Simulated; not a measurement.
# Phonons of MoSe2 (P6_3/mmc) against volume, part 3 of 3

Wanted: Grüneisen parameters and pressure coefficients of the modes of MoSe2 (P6_3/mmc).

DFT PBE+D3(BJ), scalar-relativistic, plane waves, PAW; PAW set soft_1.

So far, mean high-frequency dielectric constant: step 5 (modes at rest) 14.3.

The database entry behind the starting cell has ideal inner coordinates that were not refined, so it need not match the best structure at ambient conditions.

**7. Modes of this member: 1.06 times the volume at rest**

The zone-centre modes follow for 1.06 times the volume at rest, with the response to a field.

Contents of input.yaml:

```yaml
crystal:
  lattice:
    - [3.3017186739, 0.0, 0.0]
    - [-1.6508593369, 2.8593722477, 0.0]
    - [0.0, 0.0, 13.2925524454]
  atoms:
    - { symbol: Se, position: [0.3333333333, 0.6666666667, 0.6242676333] }
    - { symbol: Se, position: [0.6666666667, 0.3333333333, 0.1242676333] }
    - { symbol: Se, position: [0.3333333333, 0.6666666667, 0.8757323667] }
    - { symbol: Se, position: [0.6666666667, 0.3333333333, 0.3757323667] }
    - { symbol: Mo, position: [0.3333333333, 0.6666666667, 0.25] }
    - { symbol: Mo, position: [0.6666666667, 0.3333333333, 0.75] }
kpoints:
  mp_grid: { grid: [12, 12, 3] }
hamiltonian:
  xc: pbe
  dispersion: d3bj
  pseudopotentials: { kind: paw, paw: { folder: soft_1 } }
scf:
  occupations: { method: fixed }
output:
  eigenvalues: true
phonons:
  method: dfpt
  dielectric: true
  rigid_motions: translations
```

On the command line:

```bash
$ dft run input.yaml --threads 4 --pin off --max-ram 16384MiB --backend cpu --events-out ev --progress --plain --runs-dir out
```

Numbers of over 12 decimals in the logs are rounded to 6 here.

Output:

```text
[...]
Crystal: 6 atoms, lattice volume = 125.493 Å³
Basis set: ecut = 420 eV, 2517 PW (Γ), exchange–correlation on 48×48×180 points (8 copies of the dense FFT grid, shifted against one another)
Bands: 56, of which v1, the nominal top of the filled ones, is band 46 counted from 1 (45 counted from 0)
Symmetry: 24 space group operations
k-points: 121 of 432 (irreducible under 2 space group operations, time reversal used)
[...]
SCF iter   1: F=—  HF=-31796.600704 eV  |F-HF|=—  |Δ(HF+E_count)|=         —  Δρ=4.11e-2  dr2=5.41e0  ethr=3.10e-3  ⟨swp⟩=4.9  Hψ=20820  notcnv=0  defer=784
[...]
SCF iter  13: F=-31795.235779 eV  HF=-31795.235779 eV  |F-HF|=8.00e-11  |Δ(HF+E_count)|=  5.09e-11  Δρ=1.82e-7  dr2=9.54e-11  ethr=1.00e-12  ⟨swp⟩=6.0  Hψ=30983  notcnv=0
SCF 1 converged in 13 iterations: F = -31795.235779 eV  dr2 = 9.54e-11
[...]
Bands: 47, of which v1, the nominal top of the filled ones, is band 46 counted from 1 (45 counted from 0)
k-points: 84 of 576 (irreducible under 8 space group operations)
[...]
Eigensolver: Dense (84 Hₖ)
SCF iter   1: F=—  HF=-31795.000685 eV  |F-HF|=—  |Δ(HF+E_count)|=         —  Δρ=5.05e-4  dr2=1.11e-4  ethr=1.00e-1
[...]
SCF iter   5: F=-31795.000793 eV  HF=-31795.000793 eV  |F-HF|=1.97e-8  |Δ(HF+E_count)|=   4.45e-7  Δρ=7.53e-6  dr2=9.21e-8  ethr=1.15e-9
SCF 1 converged in 5 iterations: F = -31795.000793 eV  dr2 = 9.21e-8
[...]
SCF converged after 13 iterations
Free energy (F): -31795.235779 eV
[...]
Internal energy: -31795.235779 eV  (E = F + TS)
E sigma→0 (E₀):  -31795.235779 eV
Fermi energy:    11.385354 eV
[...]
--- Band table (eV; the first three rows and the last of 121) ---
  k-point 0: bands = [... 42 lower, 9.9933, 10.4339, 10.4613, 11.3854, 13.9470, 13.9470, 13.9967, 13.9967, ... 6 higher]
  k-point 1: bands = [... 42 lower, 9.9852, 9.9852, 11.0180, 11.3038, 13.9538, 13.9538, 13.9759, 13.9759, ... 6 higher]
  k-point 2: bands = [... 42 lower, 9.9943, 10.4519, 10.6980, 11.2508, 13.7136, 13.7418, 13.7826, 13.8990, ... 6 higher]
  k-point 120: bands = [... 42 lower, 9.3489, 9.4922, 10.6649, 10.7173, 12.7934, 13.0493, 13.4305, 13.4592, ... 6 higher]
[...]
ASR residual: 1.373e-4 → 0.000e0 eV/Å²; symmetrization residual: 7.999e-5 eV/Å²
[...]
ASR residual per site (eV/Å²): 1.37e-4 1.37e-4 1.37e-4 1.37e-4 1.21e-4 1.21e-4
[...]
ε∞ (high-frequency dielectric tensor):
       16.361871    -0.000000    -0.000000
       -0.000000    16.361871     0.000000
       -0.000000     0.000000     6.987001
  ε⁰ (static dielectric tensor: ions relaxed, cell fixed):
       16.887957    -0.000000    -0.000000
       -0.000000    16.887957    -0.000000
       -0.000000    -0.000000     7.064547
  ε⁰ − ε∞ (ionic part):
        0.526086    -0.000000    -0.000000
       -0.000000     0.526086    -0.000000
       -0.000000    -0.000000     0.077546
[...]
Born effective charges Z* (e; rows j = field, columns β = displacement):
    site 0:
         0.88313   -0.00000   -0.00000
        -0.00000    0.88313    0.00000
        -0.00000    0.00000    0.41694
    site 1:
         0.88313   -0.00000    0.00000
        -0.00000    0.88313   -0.00000
         0.00000   -0.00000    0.41694
    site 2:
         0.88313   -0.00000    0.00000
        -0.00000    0.88313   -0.00000
         0.00000   -0.00000    0.41694
    site 3:
         0.88313   -0.00000   -0.00000
        -0.00000    0.88313    0.00000
        -0.00000    0.00000    0.41694
    site 4:
        -1.76626    0.00000    0.00000
         0.00000   -1.76626    0.00000
        -0.00000   -0.00000   -0.83388
    site 5:
        -1.76626    0.00000    0.00000
         0.00000   -1.76626    0.00000
        -0.00000   -0.00000   -0.83388
  Z* charge neutrality: 3.114e-2 e pre-enforcement
  solved inside a basis spanned on kpoints, on 12×12×4 k-points, its susceptibility summed on 16×16×4: ε∞ is read to err by 9.9e-2, Z* by 2.6e-2 e (field_mesh: kpoints solves on kpoints); Z* is corrected for what the basis lacks
  optical modes at Γ without the LO–TO term, one row a degenerate level:
      ω (cm⁻¹)  modes    IR ((D/Å)²/amu)
         20.49      2             0.0000
         30.10      1             0.0000
        163.34      2             0.0000
        164.35      2             0.0000
        235.63      1             0.0000
        238.25      1             0.0000
        279.07      2             0.0000
        279.12      2             4.8232
        343.24      1             0.5375
        345.74      1             0.0000
  optical modes at Γ + LO–TO along q̂ = [1.0000, 0.0000, 0.0000]:
      ω (cm⁻¹)  modes    IR ((D/Å)²/amu)
         20.49      2             0.0000
         30.10      1             0.0000
        163.34      2             0.0000
[...]
optical modes at Γ + LO–TO along q̂ = [0.0000, 1.0000, 0.0000]:
      ω (cm⁻¹)  modes    IR ((D/Å)²/amu)
[...]
343.24      1             0.5375
        345.74      1             0.0000
  optical modes at Γ + LO–TO along q̂ = [0.0000, 0.0000, 1.0000]:
      ω (cm⁻¹)  modes    IR ((D/Å)²/amu)
         20.49      2             0.0000
         30.10      1             0.0000
        163.34      2             0.0000
        164.35      2             0.0000
        235.63      1             0.0000
        238.25      1             0.0000
        279.07      2             0.0000
        279.12      2             4.8232
        345.14      1             0.5375
        345.74      1             0.0000
```

Elapsed: 2.9 min, on 4 threads of Intel Xeon Platinum 8488C (Sapphire Rapids), shared host; peak memory 3.3 GiB.

This step gave:

```yaml
sum_rule_residual_before_enforcement: 1.37e-4 eV/Å²
miss_of_the_charge_sum_rule: 0.03114 e
estimated_error_of_the_dielectric_tensor: 0.09852
estimated_error_of_the_born_charges: 0.02600 e
highest_optical_mode_at_the_zone_centre_no_lo_to_term: 345.7 cm⁻¹
lowest_optical_zone_centre_mode: 20.49 cm⁻¹
mean_high_frequency_dielectric_constant: 13.24
largest_born_charge_third_of_the_trace: -1.456 e
mean_static_dielectric_constant: 13.61
top_of_the_zone_centre_spectrum_with_the_field: 345.7 cm⁻¹
```

Without the LO-TO term. Patterns of degenerate modes are one choice out of their space. The modes at Γ (shares of kinetic energy by element, %):

| mode | frequency (cm⁻¹) | symmetry | Se % | Mo % |
| --- | --- | --- | --- | --- |
| 1 | 0.0 | acoustic | 62 | 38 |
| 2 | 0.0 | acoustic | 62 | 38 |
| 3 | 0.0 | acoustic | 62 | 38 |
| 4 | 20.5 | E2g | 62 | 38 |
| 5 | 20.5 | E2g | 62 | 38 |
| 6 | 30.1 | B1g | 62 | 38 |
| 7 | 163.3 | E2u | 100 | 0 |
| 8 | 163.3 | E2u | 100 | 0 |
| 9 | 164.3 | E1g | 100 | 0 |
| 10 | 164.3 | E1g | 100 | 0 |
| 11 | 235.6 | B2u | 100 | 0 |
| 12 | 238.2 | A1g | 100 | 0 |
| 13 | 279.1 | E2g | 38 | 62 |
| 14 | 279.1 | E2g | 38 | 62 |
| 15 | 279.1 | E1u | 38 | 62 |
| 16 | 279.1 | E1u | 38 | 62 |
| 17 | 343.2 | A2u | 38 | 62 |
| 18 | 345.7 | B1g | 38 | 62 |

Transverse modes. Lines of the infrared spectrum (strongest = 100):

| position (cm⁻¹) | lines merged | relative intensity |
| --- | --- | --- |
| 20 | 1 | 0.0 |
| 30 | 1 | 0.0 |
| 163 | 1 | 0.0 |
| 164 | 1 | 0.0 |
| 236 | 1 | 0.0 |
| 238 | 1 | 0.0 |
| 279 | 2 | 100 |
| 343 | 1 | 11 |
| 346 | 1 | 0.0 |

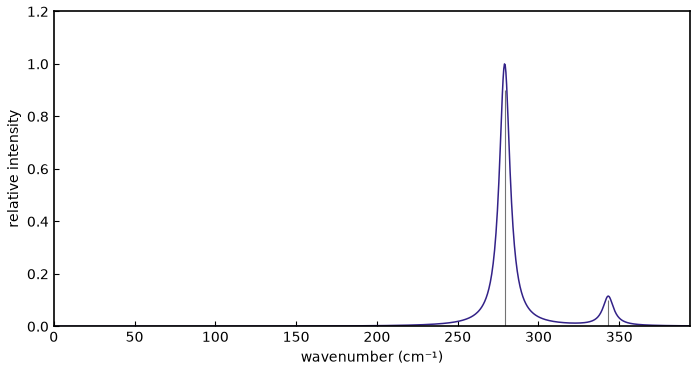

The infrared spectrum, broadened with Lorentzians of width 8 cm⁻¹; bars mark the lines.

Without the LO-TO term the lowest optical mode is real, 20.5 cm⁻¹, and the highest lies at 345.7 cm⁻¹.

For the mean high-frequency dielectric constant, step 5 gave 14.3; this run, with volume ratio 1.06, gives 13.2 (-8 %).

**8. Relaxation of a member: 0.9 times the volume at rest**

The cell is set to 0.9 times the volume at rest, and shape and atoms relax at that volume.

Contents of input.yaml:

```yaml
crystal:
  lattice:
    - [3.1937146433, 0.0, 0.0]
    - [-1.5968573217, 2.7658380136, 0.0]
    - [0.0, 0.0, 12.0623781583]
  atoms:
    - { symbol: Se, position: [0.3333333333, 0.6666666667, 0.6117583279] }
    - { symbol: Se, position: [0.6666666667, 0.3333333333, 0.1117583279] }
    - { symbol: Se, position: [0.3333333333, 0.6666666667, 0.8882416721] }
    - { symbol: Se, position: [0.6666666667, 0.3333333333, 0.3882416721] }
    - { symbol: Mo, position: [0.3333333333, 0.6666666667, 0.25] }
    - { symbol: Mo, position: [0.6666666667, 0.3333333333, 0.75] }
kpoints:
  mp_grid: { grid: [12, 12, 3] }
hamiltonian:
  xc: pbe
  dispersion: d3bj
  pseudopotentials: { kind: paw, paw: { folder: soft_1 } }
scf:
  occupations: { method: gaussian, width: 0.02 }
output:
  forces: true
  stress: true
  eigenvalues: true
relax:
  adjacent_minimum: "off"
  f_tol: 0.001
  max_steps: 60
  cell: { stress_tol: 0.01, fix: [volume] }
```

Output:

```text
[...]
Crystal: 6 atoms, lattice volume = 106.551 Å³
Basis set: ecut = 420 eV, 2105 PW (Γ), exchange–correlation on 48×48×162 points (8 copies of the dense FFT grid, shifted against one another)
Bands: 56, of which v1, the nominal top of the filled ones, is band 46 counted from 1 (45 counted from 0)
Symmetry: 24 space group operations
[...]
k-points: 38 of 432
[...]
- [3.197956, 2.8905825229574163e-11, 0.0]
    - [-1.598978, 2.769511, 0.0]
    - [0.0, 0.0, 12.030404]
  atoms:
    - { symbol: Se, position: [0.333333, 0.666667, 0.610227] }
    - { symbol: Se, position: [0.666667, 0.333333, 0.110227] }
    - { symbol: Se, position: [0.333333, 0.666667, 0.889773] }
    - { symbol: Se, position: [0.666667, 0.333333, 0.389773] }
    - { symbol: Mo, position: [0.333333, 0.666667, 0.250000] }
    - { symbol: Mo, position: [0.666667, 0.333333, 0.75] }
[key lines of the parts left out:]
SCF converged after 9 iterations
Free energy (F): -31795.032608 eV
Fermi energy:    14.858859 eV
P = ⅓ Tr σ = 8.0215 GPa (80.215 kbar)
```

It took 17 s on 4 threads; peak memory 0.61 GiB; 63 s of CPU time.

Relaxation path:

| step | energy less that of the first step (eV) | largest force component (eV/Å) | pressure (GPa) | volume (Å³) |
| --- | --- | --- | --- | --- |
| 1 | 0.0000 | 0.3370 | 9.62 | 106.55 |
| 2 | 0.0058 | 0.3660 | 6.29 | 106.55 |
| 3 | -0.0108 | 0.0377 | 7.93 | 106.55 |
| 4 | -0.0107 | 0.0031 | 7.93 | 106.55 |
| 5 | -0.0117 | 0.0003 | 8.02 | 106.55 |
| 6 | -0.0117 | 0.0000 | 8.02 | 106.55 |
| 7* | -0.0116 | 0.0000 | 8.02 | 106.55 |

Relaxation steps marked * repeat the geometry before them on a plane-wave basis chosen anew for their cell, so energy and pressure can jump there. Relaxation steps 2, 4 were tried and not accepted.

The run keeps the 24 symmetry operations that it works with, so distortions that break them were not tested.

| conventional cell, symmetrised | before | after | change |
| --- | --- | --- | --- |
| a (Å) | 3.194 | 3.198 | +0.1 % |
| b (Å) | 3.194 | 3.198 | +0.1 % |
| c (Å) | 12.062 | 12.030 | -0.3 % |
| volume (Å³/atom) | 17.76 | 17.76 | +0.0 % |

The atoms that moved most (Å, as changes of fractional coordinates times the final cell):

| atom | dx | dy | dz | length |
| --- | --- | --- | --- | --- |
| Se1 | 0.000 | 0.000 | -0.018 | 0.018 |
| Se2 | 0.000 | 0.000 | -0.018 | 0.018 |
| Se4 | 0.000 | 0.000 | 0.018 | 0.018 |
| Se3 | 0.000 | 0.000 | 0.018 | 0.018 |

The relaxed structure:

```xyz
6
Lattice="3.1980 0.0000 0.0000 -1.5990 2.7695 0.0000 0.0000 0.0000 12.0304" Properties=species:S:1:pos:R:3 pbc="T T T"
Se    0.0000    1.8463    7.3413
Se    1.5990    0.9232    1.3261
Se    0.0000    1.8463   10.7043
Se    1.5990    0.9232    4.6891
Mo    0.0000    1.8463    3.0076
Mo    1.5990    0.9232    9.0228
```

Numbers from this step:

| Quantity | Value |
| --- | --- |
| pressure | 8.021 GPa |
| gap on the k-mesh | 0.4142 eV |
| volume per atom | 17.76 Å³ |

The largest force component left is 0.0097 meV/Å, at a pressure of 8.02 GPa.

**9. Modes of this member: 0.9 times the volume at rest**

The zone-centre modes follow for 0.9 times the volume at rest, with the response to a field.

Contents of input.yaml:

```yaml
crystal:
  lattice:
    - [3.1979559143, 0.0, 0.0]
    - [-1.5989779572, 2.769511062, 0.0]
    - [0.0, 0.0, 12.030404053]
  atoms:
    - { symbol: Se, position: [0.3333333333, 0.6666666667, 0.6102272253] }
    - { symbol: Se, position: [0.6666666667, 0.3333333333, 0.1102272253] }
    - { symbol: Se, position: [0.3333333333, 0.6666666667, 0.8897727747] }
    - { symbol: Se, position: [0.6666666667, 0.3333333333, 0.3897727747] }
    - { symbol: Mo, position: [0.3333333333, 0.6666666667, 0.25] }
    - { symbol: Mo, position: [0.6666666667, 0.3333333333, 0.75] }
kpoints:
  mp_grid: { grid: [12, 12, 3] }
hamiltonian:
  xc: pbe
  dispersion: d3bj
  pseudopotentials: { kind: paw, paw: { folder: soft_1 } }
scf:
  occupations: { method: fixed }
output:
  eigenvalues: true
phonons:
  method: dfpt
  dielectric: true
  rigid_motions: translations
```

Output:

```text
[...]
Crystal: 6 atoms, lattice volume = 106.551 Å³
Basis set: ecut = 420 eV, 2105 PW (Γ), exchange–correlation on 48×48×180 points (8 copies of the dense FFT grid, shifted against one another)
Bands: 56, of which v1, the nominal top of the filled ones, is band 46 counted from 1 (45 counted from 0)
Symmetry: 24 space group operations
k-points: 121 of 432 (irreducible under 2 space group operations, time reversal used)
[...]
ω (cm⁻¹)  modes    IR ((D/Å)²/amu)
[...]
optical modes at Γ + LO–TO along q̂ = [0.0000, 1.0000, 0.0000]:
      ω (cm⁻¹)  modes    IR ((D/Å)²/amu)
[...]
optical modes at Γ + LO–TO along q̂ = [0.0000, 0.0000, 1.0000]:
      ω (cm⁻¹)  modes    IR ((D/Å)²/amu)
[...]
292.53      2             0.0000
        293.29      2             5.6815
        361.97      1             1.7040
        365.36      1             0.0000
[key lines of the parts left out:]
SCF converged after 12 iterations
Free energy (F): -31795.032608 eV
Fermi energy:    14.652636 eV
```

Run time: 2.4 min. Hardware: 4 threads; peak memory 2.9 GiB; 9.2 min of CPU time.

This step gave:

```yaml
sum_rule_residual_before_enforcement: 1.66e-4 eV/Å²
miss_of_the_charge_sum_rule: 0.03808 e
estimated_error_of_the_dielectric_tensor: 0.09213
estimated_error_of_the_born_charges: 0.03207 e
highest_optical_mode_at_the_zone_centre_no_lo_to_term: 365.4 cm⁻¹
lowest_optical_zone_centre_mode: 49.17 cm⁻¹
mean_high_frequency_dielectric_constant: 16.39
largest_born_charge_third_of_the_trace: -1.773 e
mean_static_dielectric_constant: 16.92
top_of_the_zone_centre_spectrum_with_the_field: 365.4 cm⁻¹
```

Without the LO-TO term. Patterns of degenerate modes are one choice out of their space. Modes at Γ, with each element's share of the kinetic energy:

| mode | frequency (cm⁻¹) | symmetry | Se % | Mo % |
| --- | --- | --- | --- | --- |
| 1 | 0.0 | acoustic | 62 | 38 |
| 2 | 0.0 | acoustic | 62 | 38 |
| 3 | 0.0 | acoustic | 62 | 38 |
| 4 | 49.2 | E2g | 62 | 38 |
| 5 | 49.2 | E2g | 62 | 38 |
| 6 | 89.5 | B1g | 60 | 40 |
| 7 | 171.3 | E2u | 100 | 0 |
| 8 | 171.3 | E2u | 100 | 0 |
| 9 | 177.6 | E1g | 100 | 0 |
| 10 | 177.6 | E1g | 100 | 0 |
| 11 | 246.4 | B2u | 100 | 0 |
| 12 | 263.0 | A1g | 100 | 0 |
| 13 | 292.5 | E2g | 38 | 62 |
| 14 | 292.5 | E2g | 38 | 62 |
| 15 | 293.3 | E1u | 38 | 62 |
| 16 | 293.3 | E1u | 38 | 62 |
| 17 | 358.3 | A2u | 38 | 62 |
| 18 | 365.4 | B1g | 40 | 60 |

Transverse modes. Lines of the infrared spectrum (strongest = 100):

| position (cm⁻¹) | relative intensity |
| --- | --- |
| 49 | 0.0 |
| 90 | 0.0 |
| 171 | 0.0 |
| 178 | 0.0 |
| 246 | 0.0 |
| 263 | 0.0 |
| 292 | 0.0 |
| 293 | 100 |
| 358 | 30 |
| 365 | 0.0 |

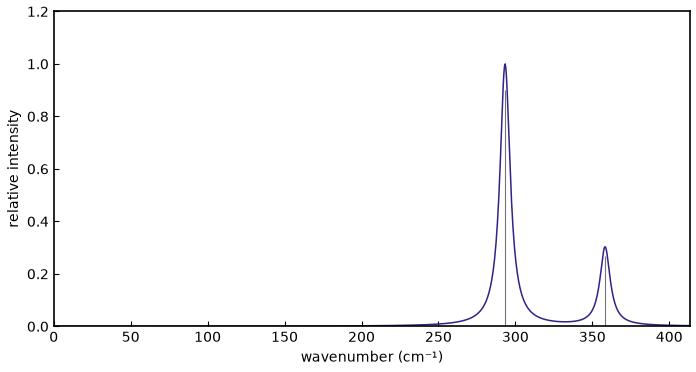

The infrared spectrum, broadened with Lorentzians of width 8 cm⁻¹; bars mark the lines.

Without the LO-TO term the lowest optical mode is real, 49.2 cm⁻¹, and the highest lies at 365.4 cm⁻¹.

Between step 5 and this run (volume ratio 0.9) the value for the mean high-frequency dielectric constant moves from 14.3 to 16.4 (+14 %).

**10. All members side by side**

The members are set side by side, also those not shown above.

Each row is one cell with its response, relaxed at fixed volume as far as symmetry leaves anything free; energies are extrapolated to zero smearing, and E0 is that at rest; the axis is the Cartesian z axis of the cell; shape and atoms are relaxed in each cell where symmetry leaves them free. State of the crystal along the series:

| volume ratio | V (Å³/atom) | pressure (GPa) | E - E0 (meV/atom) | first cell vector (Å) | third cell vector (Å) | gap on mesh (eV) | ε∞ along the axis | ε∞ across the axis, mean | ε0 along the axis | ε0 across the axis, mean | largest Born charge in size, a third of the trace (e) | top mode with the field, highest of q along x, y and z (cm⁻¹) |
| --- | --- | --- | --- | --- | --- | --- | --- | --- | --- | --- | --- | --- |
| 0.9 | 17.76 | 8.021 | 42.04 | 3.198 | 12.03 | 0.4142 | 12.99 | 18.09 | 13.26 | 18.75 | 1.773 | 365.4 |
| 0.92 | 18.15 | 5.82 | 25.06 | 3.217 | 12.15 | 0.4895 | 12.05 | 17.87 | 12.29 | 18.51 | 1.73 | 361.4 |
| 0.94 | 18.55 | 3.944 | 13.1 | 3.235 | 12.28 | 0.5623 | 11.18 | 17.67 | 11.39 | 18.28 | 1.688 | 357.9 |
| 0.96 | 18.94 | 2.362 | 5.397 | 3.251 | 12.42 | 0.6329 | 10.37 | 17.47 | 10.56 | 18.06 | 1.643 | 354.9 |
| 0.98 | 19.34 | 1.053 | 1.243 | 3.265 | 12.57 | 0.7027 | 9.605 | 17.26 | 9.77 | 17.84 | 1.602 | 352.2 |
| 0.99 | 19.53 | 0.4924 | 0.2959 | 3.271 | 12.65 | 0.7374 | 9.241 | 17.16 | 9.393 | 17.73 | 1.583 | 351.1 |
| 1 | 19.73 | -0.003908 | 0 | 3.277 | 12.73 | 0.7725 | 8.888 | 17.05 | 9.027 | 17.61 | 1.562 | 350 |
| 1.02 | 20.13 | -0.8414 | 1.089 | 3.287 | 12.9 | 0.8416 | 8.213 | 16.84 | 8.329 | 17.39 | 1.524 | 348.2 |
| 1.04 | 20.52 | -1.471 | 3.973 | 3.295 | 13.09 | 0.9115 | 7.58 | 16.61 | 7.675 | 17.14 | 1.488 | 346.8 |
| 1.06 | 20.91 | -1.918 | 8.182 | 3.302 | 13.29 | 0.982 | 6.987 | 16.36 | 7.064 | 16.89 | 1.456 | 345.7 |

Without the LO-TO term; each mode is tracked from rest by its pattern, and modes that stay within 0.3 cm⁻¹ of each other stand once; shape and atoms are relaxed in each cell where symmetry leaves them free. Optical modes along the series:

| V (Å³/atom) | mode 4 E2g (cm⁻¹) | mode 6 B1g (cm⁻¹) | mode 7 E2u (cm⁻¹) | mode 9 E1g (cm⁻¹) | mode 11 B2u (cm⁻¹) | mode 12 A1g (cm⁻¹) | mode 13 (cm⁻¹) | mode 15 (cm⁻¹) | mode 17 A2u (cm⁻¹) | mode 18 B1g (cm⁻¹) |
| --- | --- | --- | --- | --- | --- | --- | --- | --- | --- | --- |
| 17.76 | 49.17 | 89.46 | 171.3 | 177.6 | 246.4 | 263 | 292.5 | 293.3 | 358.3 | 365.4 |
| 18.15 | 45.09 | 81.66 | 169.9 | 175.1 | 244.2 | 258.3 | 290.1 | 290.7 | 355.2 | 361.4 |
| 18.55 | 41.14 | 73.93 | 168.5 | 172.9 | 242.2 | 254.1 | 287.8 | 288.3 | 352.4 | 357.9 |
| 18.94 | 37.31 | 66.32 | 167.3 | 170.8 | 240.5 | 250.4 | 285.7 | 286.1 | 349.9 | 354.9 |
| 19.34 | 33.63 | 58.79 | 166.2 | 169.1 | 239.1 | 247.1 | 283.8 | 284.2 | 347.9 | 352.2 |
| 19.53 | 31.85 | 55.07 | 165.7 | 168.3 | 238.4 | 245.6 | 283 | 283.3 | 347 | 351.1 |
| 19.73 | 30.09 | 51.36 | 165.3 | 167.5 | 237.9 | 244.2 | 282.3 | 282.5 | 346.2 | 350 |
| 20.13 | 26.72 | 44.12 | 164.5 | 166.2 | 236.9 | 241.8 | 280.9 | 281.1 | 344.8 | 348.2 |
| 20.52 | 23.5 | 37.03 | 163.8 | 165.2 | 236.2 | 239.8 | 279.9 | 280 | 343.9 | 346.8 |
| 20.91 | 20.49 | 30.1 | 163.3 | 164.3 | 235.6 | 238.2 | 279.1 | 279.1 | 343.2 | 345.7 |

From cubic fits (parabolas where under five rows exist) of ln ω and P against ln V through the rows within about 4 % of rest: γ = −d ln ω / d ln V and dω/dP = γ ω / B. Slopes at rest:

| mode | fitted frequency at rest (cm⁻¹) | Grüneisen parameter γ | dω/dP (cm⁻¹/GPa) |
| --- | --- | --- | --- |
| mode 4 E2g | 30.1 | 5.75 | 3.67 |
| mode 6 B1g | 51.4 | 7.15 | 7.79 |
| mode 7 E2u | 165.3 | 0.26 | 0.92 |
| mode 9 E1g | 167.5 | 0.42 | 1.51 |
| mode 11 B2u | 237.9 | 0.23 | 1.15 |
| mode 12 A1g | 244.2 | 0.54 | 2.8 |
| mode 13 | 282.3 | 0.26 | 1.55 |
| mode 15 | 282.5 | 0.27 | 1.64 |
| mode 17 A2u | 346.2 | 0.22 | 1.6 |
| mode 18 B1g | 350 | 0.29 | 2.14 |

**11. Outcome**

| Property | Result |
| --- | --- |
| members | 10 |
| highest optical mode at the zone centre (no LO-TO term), at rest | 350.0 cm⁻¹ |
| bulk modulus at rest | 47.1 GPa |
| mode 13, γ | 0.26 |
| mode 15, γ | 0.27 |
| mode 17 A2u, γ | 0.22 |
| mode 18 B1g, γ | 0.29 |

The series spans -1.9 to 8.0 GPa, and the slope at rest gives a bulk modulus of 47 GPa. Among the modes in the table of slopes γ runs from 0.22 (mode 17 A2u) to 7.15 (mode 6 B1g). ε∞ along z is 8.89 at rest, with d ln ε∞ / d ln V = -3.92. One k mesh and one cutoff serve the ground states and modes of all volumes; the field response picks its own mesh. These are harmonic frequencies at zero temperature: anharmonic shifts, linewidths and thermal expansion are left out. In the phonons the program holds the C6 weights of the dispersion term fixed, leaving out their change with coordination. Only the zone centre was solved, so an instability at another wavevector cannot show here.

[Logs are printed without paths, hosts, clocks, repeated set-up lines and the standing remarks that a program may print on its own settings, such as how far it seeks lower states.]

[Hosts, paths, dates, database ids (printed as entryN), source tags and the programs' standing remarks are cut or masked in the printed files.]
